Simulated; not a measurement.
# How long are the bonds of Al₀.₁₁₁Ga₀.₈₈₉N?

A wurtzite-type alloy, Al₀.₁₁₁Ga₀.₈₈₉N, in a cell of 72 atoms. A PBE calculation by the program (a plane-wave cutoff of 420 eV and 2 × 2 × 2 k-points). The mixed sites were filled with the most evenly mixed of several hundred random fillings, and cell and atoms were relaxed.

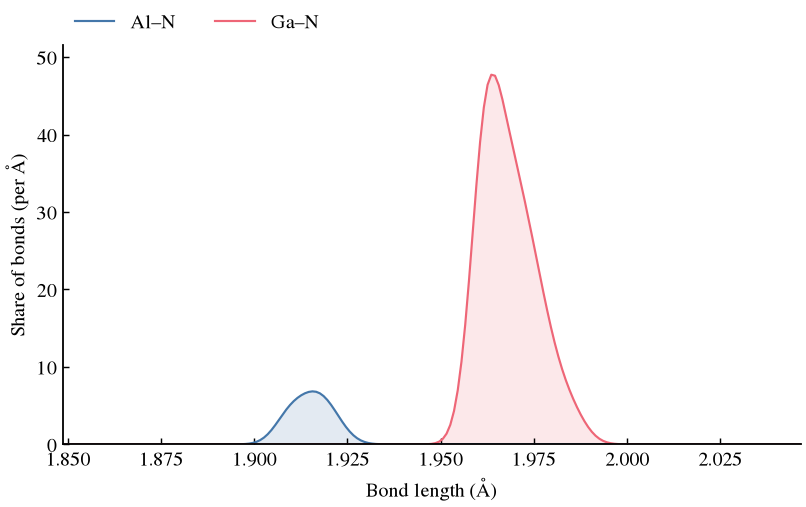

Al–N bonds average 1.915 Å and Ga–N bonds 1.968 Å. That is a difference of 0.05 Å between atoms that share one kind of site, so the atoms round them have to move. The mean over all bonds is 1.962 Å. The curves are smoothed by 0.004 Å.

Run time: 4.9 min on 4 threads of Arm Neoverse V2, shared host (cell relaxation, PBE, AlGa8N9, 72 atoms, k-mesh 2×2×2, cutoff 420 eV).
